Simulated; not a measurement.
BSi$_{2}$H$_{5}$: geometry relaxation

System: BSi$_{2}$H$_{5}$.
Method: RKS PBE0-D4/def2-TZVP.

Figures and captions count atoms from 1; the log counts them from 0 in places.

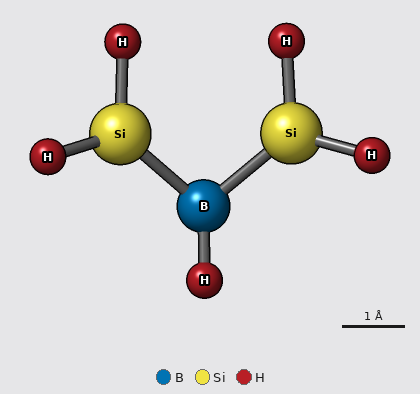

Fig. 1: The input geometry (ball-and-stick view, seen on its broad side).

## Key numbers

| quantity | value |
| --- | --- |
| outcome | converged |
| total energy | −16503.7377 eV |
| mean-field energy | −16503.6002 eV |
| dispersion energy | −0.1376 eV |
| SCF solution under orbital rotations | stable |
| largest force (length of the vector) at the end | 0.003 eV/Å |
| dipole moment | 0.91 D |
| hardware | 2 threads of AMD EPYC, 11 GiB of memory available, shared host |
| wall time | 20 s (CPU time 38 s) |
| peak memory | 0.38 GiB |

## Input
```yaml
crystal:
  periodic: [false, false, false]
  atoms:
    - {symbol: B, position_ang: [-1.038539, 0.186576, -0.930327]}
    - {symbol: Si, position_ang: [-0.067849, 1.724059, -0.404094]}
    - {symbol: Si, position_ang: [-0.246993, -0.947532, 0.362045]}
    - {symbol: H, position_ang: [-1.323441, -0.120104, -2.066230]}
    - {symbol: H, position_ang: [0.277657, 2.047543, 1.023383]}
    - {symbol: H, position_ang: [0.106508, -0.508651, 1.756438]}
    - {symbol: H, position_ang: [0.611494, 2.713954, -1.317908]}
    - {symbol: H, position_ang: [0.272115, -2.345577, 0.132869]}
basis:
  gaussian: {orbitals: def2-TZVP}
hamiltonian: {xc: pbe0, dispersion: d4}
relax: {f_tol: 0.005, max_steps: 200}
```

Launched with:
```bash
dft run in.yaml --threads 2 --pin off --events-out ev --progress --plain --max-ram 4352MiB
```

## Log
```
Functional definition: PBE0
  name "PBE0"
  cite "Adamo & Barone, J. Chem. Phys. 110, 6158 (1999) doi:10.1063/1.478522"
  cite "Perdew, Burke & Ernzerhof, Phys. Rev. Lett. 77, 3865 (1996) doi:10.1103/PhysRevLett.77.3865"
  parent pbe
  parameter a = 0.25
  parameter kappa = 0.804
  parameter beta = 0.06672455060314922
  exchange = (1 - a)*pbe_x(kappa = kappa, mu = beta*pi^2/3) + a*exact_x
  correlation = pbe_c(beta = beta)
925 factors; their error is unknown
mean field evaluation 1: about -16498.6958 eV, gradient 3.8e1 eV
mean field evaluation 2: about -16493.3346 eV, gradient 4.9e1 eV
mean field evaluation 4: about -16503.4807 eV, gradient 8.5e-1 eV
mean field evaluation 8: about -16503.5477 eV, gradient 1.5e-1 eV
mean field evaluation 16: about -16503.5477 eV, gradient 1.7e-5 eV
mean field -16503.54770384 eV, -606.4941916097 hartree, gradient 1.7e-5 eV, S^2 0.000000; 0 other end points of the search recorded, 0 dependent functions left out
the calculation of the forces begins
reference -16503.54773740 eV, -606.4941928430 hartree; 19, 19 occupied and 116, 116 virtual orbitals, 925 factors
relax step   1: F+E_penalty+E_count = -16503.69486935 eV  Δ(F+E_penalty+E_count) = +0.000e0 eV  max|allowed force component| = 4.579e-1 eV/Å  Δτ_max = 0.0000 Å  (27 SCF iters, accepted)
these checks for a lower state are left out or cut short: starts, cluster_reference, orbital_swaps, neighbouring_geometries, increment
925 factors; their error is unknown
mean field -16503.58477244 eV, -606.4955538555 hartree, gradient 2.1e-5 eV, S^2 0.000000; 0 other end points of the search recorded, 0 dependent functions left out
the calculation of the forces begins
reference -16503.58480578 eV, -606.4955550810 hartree; 19, 19 occupied and 116, 116 virtual orbitals, 925 factors
relax step   2: F+E_penalty+E_count = -16503.72642565 eV  Δ(F+E_penalty+E_count) = -3.156e-2 eV  max|allowed force component| = 1.335e-1 eV/Å  Δτ_max = 0.0338 Å  (30 SCF iters, accepted)
these checks for a lower state are left out or cut short: starts, cluster_reference, orbital_swaps, neighbouring_geometries, increment
925 factors; their error is unknown
mean field -16503.59387913 eV, -606.4958885202 hartree, gradient 2.1e-5 eV, S^2 0.000000; 0 other end points of the search recorded, 0 dependent functions left out
the calculation of the forces begins
reference -16503.59391243 eV, -606.4958897440 hartree; 19, 19 occupied and 116, 116 virtual orbitals, 925 factors
relax step   3: F+E_penalty+E_count = -16503.73299793 eV  Δ(F+E_penalty+E_count) = -6.572e-3 eV  max|allowed force component| = 4.500e-2 eV/Å  Δτ_max = 0.0379 Å  (30 SCF iters, accepted)
these checks for a lower state are left out or cut short: starts, cluster_reference, orbital_swaps, neighbouring_geometries, increment
925 factors; their error is unknown
mean field evaluation 32: about -16503.5247 eV, gradient 1.9e0 eV
mean field -16503.59749649 eV, -606.4960214560 hartree, gradient 2.1e-5 eV, S^2 0.000000; 0 other end points of the search recorded, 0 dependent functions left out
the calculation of the forces begins
reference -16503.59752988 eV, -606.4960226830 hartree; 19, 19 occupied and 116, 116 virtual orbitals, 925 factors
relax step   4: F+E_penalty+E_count = -16503.73553628 eV  Δ(F+E_penalty+E_count) = -2.538e-3 eV  max|allowed force component| = 6.840e-2 eV/Å  Δτ_max = 0.0457 Å  (30 SCF iters, accepted)
these checks for a lower state are left out or cut short: starts, cluster_reference, orbital_swaps, neighbouring_geometries, increment
925 factors; their error is unknown
mean field -16503.56545788 eV, -606.4948440587 hartree, gradient 2.1e-5 eV, S^2 0.000000; 0 other end points of the search recorded, 0 dependent functions left out
the calculation of the forces begins
reference -16503.56549163 eV, -606.4948452989 hartree; 19, 19 occupied and 116, 116 virtual orbitals, 925 factors
relax step   5: F+E_penalty+E_count = -16503.70315888 eV  Δ(F+E_penalty+E_count) = +3.238e-2 eV  max|allowed force component| = 8.348e-1 eV/Å  Δτ_max = 0.1217 Å  (29 SCF iters, rejected (line search))
these checks for a lower state are left out or cut short: starts, cluster_reference, orbital_swaps, neighbouring_geometries, increment
925 factors; their error is unknown
mean field -16503.59847975 eV, -606.4960575901 hartree, gradient 2.0e-5 eV, S^2 0.000000; 0 other end points of the search recorded, 0 dependent functions left out
the calculation of the forces begins
reference -16503.59851338 eV, -606.4960588260 hartree; 19, 19 occupied and 116, 116 virtual orbitals, 925 factors
relax step   6: F+E_penalty+E_count = -16503.73608659 eV  Δ(F+E_penalty+E_count) = -5.503e-4 eV  max|allowed force component| = 5.934e-2 eV/Å  Δτ_max = 0.0609 Å  (29 SCF iters, accepted)
these checks for a lower state are left out or cut short: starts, cluster_reference, orbital_swaps, neighbouring_geometries, increment
925 factors; their error is unknown
mean field -16503.60003765 eV, -606.4961148418 hartree, gradient 2.1e-5 eV, S^2 0.000000; 0 other end points of the search recorded, 0 dependent functions left out
the calculation of the forces begins
reference -16503.60007130 eV, -606.4961160785 hartree; 19, 19 occupied and 116, 116 virtual orbitals, 925 factors
relax step   7: F+E_penalty+E_count = -16503.73754060 eV  Δ(F+E_penalty+E_count) = -1.454e-3 eV  max|allowed force component| = 1.376e-2 eV/Å  Δτ_max = 0.0260 Å  (29 SCF iters, accepted)
these checks for a lower state are left out or cut short: starts, cluster_reference, orbital_swaps, neighbouring_geometries, increment
925 factors; their error is unknown
mean field evaluation 64: about -16503.6001 eV, gradient 8.7e-4 eV
mean field -16503.60013325 eV, -606.4961183551 hartree, gradient 2.1e-5 eV, S^2 0.000000; 0 other end points of the search recorded, 0 dependent functions left out
the calculation of the forces begins
reference -16503.60016688 eV, -606.4961195909 hartree; 19, 19 occupied and 116, 116 virtual orbitals, 925 factors
relax step   8: F+E_penalty+E_count = -16503.73765919 eV  Δ(F+E_penalty+E_count) = -1.186e-4 eV  max|allowed force component| = 1.519e-2 eV/Å  Δτ_max = 0.0124 Å  (31 SCF iters, accepted)
these checks for a lower state are left out or cut short: starts, cluster_reference, orbital_swaps, neighbouring_geometries, increment
925 factors; their error is unknown
mean field -16503.60012597 eV, -606.4961180876 hartree, gradient 1.1e-5 eV, S^2 0.000000; 0 other end points of the search recorded, 0 dependent functions left out
the calculation of the forces begins
reference -16503.60015959 eV, -606.4961193231 hartree; 19, 19 occupied and 116, 116 virtual orbitals, 925 factors
relax step   9: F+E_penalty+E_count = -16503.73769213 eV  Δ(F+E_penalty+E_count) = -3.293e-5 eV  max|allowed force component| = 2.727e-3 eV/Å  Δτ_max = 0.0043 Å  (24 SCF iters, accepted)
```

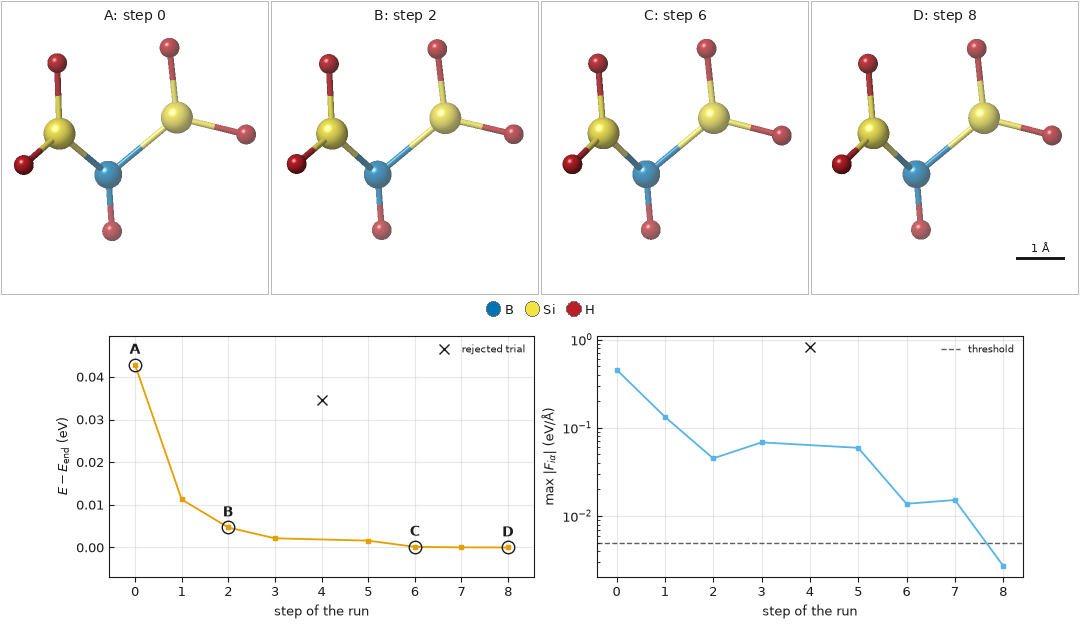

Fig. 2: Frames of the relaxation (ball-and-stick view, seen at a tilt) above the curves, on which the letters mark them (the first geometry is step 0 here and step 1 in the log).

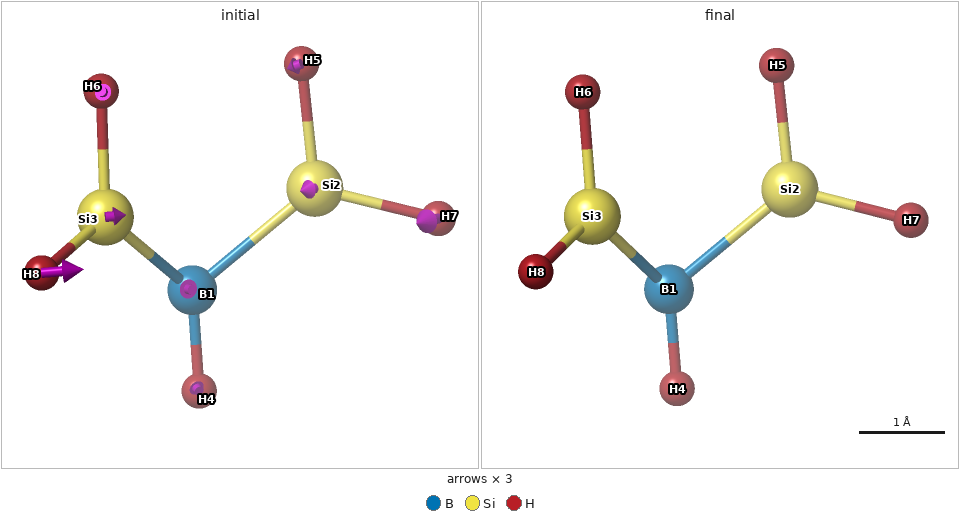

Fig. 3: Before (left) and after (right) the relaxation, at one scale (ball-and-stick view, seen at a tilt). The pink arrows give the displacements, magnified 3 times. Over 8 geometry steps the energy falls by 0.043 eV. The largest force component goes from 0.46 to 0.0027 eV/Å. The line search rejected the trial step at point 4 (counted from 0) and went back. The largest moves after the best rigid fit, 0.17 Å, are those of H7 and H8. Largest moves by element: H 0.17 Å, B 0.09 Å, Si 0.08 Å. Distances before and after: B1–H4 1.211 → 1.189 Å, Si2–H7 1.509 → 1.488 Å, Si2–H5 1.504 → 1.483 Å, B1–Si2 1.893 → 1.878 Å. Among the angles that change: Si2–B1–Si3 94.7° → 88.8°. (Atoms are counted from 1 in the order of the input.)

```
925 factors; their error is unknown
mean field -16503.60012597 eV, -606.4961180876 hartree, gradient 1.3e-5 eV, S^2 0.000000; 1 other end points of the search recorded, 0 dependent functions left out
the calculation of the forces begins
reference -16503.60015959 eV, -606.4961193231 hartree; 19, 19 occupied and 116, 116 virtual orbitals, 925 factors
Total energy: -16503.73772575 eV, -606.5011747860 hartree
Atom 0 at    -1.122358     0.198098    -0.909758 Å, force    -0.000622     0.000496     0.001645 eV/Å
Atom 1 at    -0.045745     1.645000    -0.386614 Å, force     0.000382    -0.002727     0.000799 eV/Å
Atom 2 at    -0.214673    -0.874617     0.335912 Å, force     0.000670     0.002662    -0.000726 eV/Å
Atom 3 at    -1.367440    -0.107528    -2.032849 Å, force    -0.000794    -0.000702    -0.002642 eV/Å
Atom 4 at     0.222817     2.007518     1.026022 Å, force    -0.000299    -0.000063     0.001874 eV/Å
Atom 5 at     0.056910    -0.466891     1.735587 Å, force    -0.000212     0.001082     0.001544 eV/Å
Atom 6 at     0.691156     2.567104    -1.292215 Å, force     0.000551     0.001478    -0.001774 eV/Å
Atom 7 at     0.370285    -2.218414     0.080092 Å, force     0.000324    -0.002226    -0.000722 eV/Å
Dipole moment:     0.137415     0.027519     0.128076 e Å
```

## Trajectory as extended XYZ (Å, eV, eV/Å), 9 frames, from step=1 to step=9
```
8
Properties=species:S:1:pos:R:3:forces:R:3 step=1 energy=-16503.69487
B    -1.0385    0.1866   -0.9303    0.1325  -0.0500  -0.1443
Si   -0.0678    1.7241   -0.4041    0.1145  -0.1321   0.0676
Si   -0.2470   -0.9475    0.3620    0.1328   0.1323  -0.0075
H    -1.3234   -0.1201   -2.0662    0.1253   0.1229   0.4579
H     0.2777    2.0475    1.0234   -0.0970  -0.0778  -0.3135
H     0.1065   -0.5087    1.7564   -0.0981  -0.0885  -0.3116
H     0.6115    2.7140   -1.3179   -0.1725  -0.2148   0.2004
H     0.2721   -2.3456    0.1329   -0.1375   0.3079   0.0509
8
Properties=species:S:1:pos:R:3:forces:R:3 step=2 energy=-16503.72643
B    -1.0471    0.1874   -0.9296    0.0538   0.0003   0.0135
Si   -0.0561    1.6954   -0.3981    0.0050  -0.1023  -0.0019
Si   -0.2316   -0.9217    0.3525    0.0177   0.0843  -0.0551
H    -1.3164   -0.1169   -2.0535    0.0278   0.0365   0.1335
H     0.2700    2.0159    1.0191   -0.0329  -0.0172  -0.0892
H     0.1026   -0.4834    1.7358   -0.0338  -0.0286  -0.0861
H     0.6024    2.6858   -1.3016   -0.0235  -0.0561   0.0626
H     0.2672   -2.3122    0.1316   -0.0141   0.0831   0.0227
8
Properties=species:S:1:pos:R:3:forces:R:3 step=3 energy=-16503.73300
B    -1.0657    0.1900   -0.9247   -0.0450   0.0023  -0.0024
Si   -0.0492    1.6726   -0.3974    0.0071  -0.0177   0.0168
Si   -0.2220   -0.9031    0.3413    0.0098   0.0229   0.0050
H    -1.3313   -0.1127   -2.0425   -0.0077  -0.0073  -0.0275
H     0.2552    1.9982    1.0167   -0.0012   0.0058   0.0154
H     0.0899   -0.4680    1.7239   -0.0014   0.0034   0.0161
H     0.6226    2.6565   -1.2888    0.0190  -0.0062  -0.0112
H     0.2914   -2.2833    0.1278    0.0193  -0.0030  -0.0121
8
Properties=species:S:1:pos:R:3:forces:R:3 step=4 energy=-16503.73554
B    -1.0896    0.1925   -0.9217   -0.0684  -0.0008  -0.0184
Si   -0.0478    1.6559   -0.3928    0.0267   0.0350   0.0119
Si   -0.2183   -0.8867    0.3363    0.0225  -0.0264   0.0295
H    -1.3491   -0.1109   -2.0403   -0.0099  -0.0096  -0.0358
H     0.2426    1.9874    1.0222   -0.0016   0.0144   0.0171
H     0.0789   -0.4544    1.7225   -0.0027  -0.0028   0.0221
H     0.6505    2.6206   -1.2840    0.0168  -0.0026  -0.0138
H     0.3237   -2.2541    0.1139    0.0165  -0.0072  -0.0125
8
Properties=species:S:1:pos:R:3:forces:R:3 step=5 energy=-16503.70316 accepted=F
B    -1.1898    0.2040   -0.9049    0.8348   0.0510   0.3695
Si   -0.0386    1.6506   -0.3897   -0.3737  -0.6000  -0.0311
Si   -0.2086   -0.8819    0.3366   -0.2958   0.5337  -0.3562
H    -1.3909   -0.1077   -2.0391   -0.0778   0.0262   0.0740
H     0.2075    2.0124    1.0279    0.0038   0.0334  -0.0178
H     0.0413   -0.4680    1.7392   -0.0013  -0.0381   0.0026
H     0.7441    2.5430   -1.2873   -0.0456  -0.0145  -0.0173
H     0.4260   -2.2021    0.0734   -0.0444   0.0083  -0.0237
8
Properties=species:S:1:pos:R:3:forces:R:3 step=6 energy=-16503.73609
B    -1.1126    0.1991   -0.9041   -0.0593  -0.0122  -0.0565
Si   -0.0355    1.6472   -0.3908   -0.0169   0.0216   0.0557
Si   -0.2049   -0.8800    0.3339   -0.0174   0.0134   0.0581
H    -1.3720   -0.1048   -2.0244    0.0248  -0.0060  -0.0152
H     0.2147    2.0261    1.0223    0.0249  -0.0229  -0.0185
H     0.0465   -0.4834    1.7419    0.0269   0.0064  -0.0268
H     0.6885    2.5760   -1.3004    0.0081  -0.0065   0.0034
H     0.3662   -2.2298    0.0777    0.0089   0.0062  -0.0003
8
Properties=species:S:1:pos:R:3:forces:R:3 step=7 energy=-16503.73754
B    -1.1293    0.1985   -0.9098    0.0113   0.0032   0.0138
Si   -0.0474    1.6422   -0.3852    0.0077  -0.0050   0.0047
Si   -0.2159   -0.8713    0.3356    0.0083   0.0057   0.0016
H    -1.3734   -0.1072   -2.0332    0.0005   0.0004   0.0014
H     0.2201    2.0055    1.0282   -0.0063  -0.0002  -0.0121
H     0.0545   -0.4637    1.7363   -0.0066  -0.0054  -0.0106
H     0.7009    2.5551   -1.2909   -0.0072   0.0037  -0.0002
H     0.3815   -2.2089    0.0752   -0.0076  -0.0023   0.0015
8
Properties=species:S:1:pos:R:3:forces:R:3 step=8 energy=-16503.73766
B    -1.1239    0.1983   -0.9093    0.0073   0.0039   0.0152
Si   -0.0449    1.6437   -0.3854   -0.0102  -0.0078  -0.0085
Si   -0.2136   -0.8730    0.3363   -0.0093   0.0033  -0.0117
H    -1.3672   -0.1075   -2.0326   -0.0023  -0.0010  -0.0040
H     0.2217    2.0078    1.0272    0.0015   0.0022   0.0004
H     0.0558   -0.4663    1.7367    0.0012  -0.0019   0.0015
H     0.6918    2.5631   -1.2936    0.0064   0.0065   0.0018
H     0.3714   -2.2158    0.0768    0.0055  -0.0053   0.0052
8
Properties=species:S:1:pos:R:3:forces:R:3 step=9 energy=-16503.73769
B    -1.1224    0.1981   -0.9098   -0.0006   0.0005   0.0016
Si   -0.0457    1.6450   -0.3866    0.0004  -0.0027   0.0008
Si   -0.2147   -0.8746    0.3359    0.0007   0.0027  -0.0007
H    -1.3674   -0.1075   -2.0328   -0.0008  -0.0007  -0.0026
H     0.2228    2.0075    1.0260   -0.0003  -0.0001   0.0019
H     0.0569   -0.4669    1.7356   -0.0002   0.0011   0.0015
H     0.6912    2.5671   -1.2922    0.0006   0.0015  -0.0018
H     0.3703   -2.2184    0.0801    0.0003  -0.0022  -0.0007
```

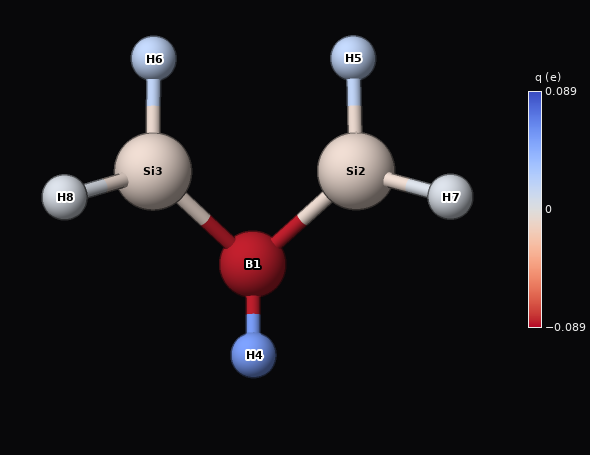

Fig. 4: Mulliken charges, as the colour of each atom (ball-and-stick view, seen on its broad side; atoms are numbered from 1 in the order of the input). By element: B −0.08, Si −0.01 and H 0.00 to +0.05 e.
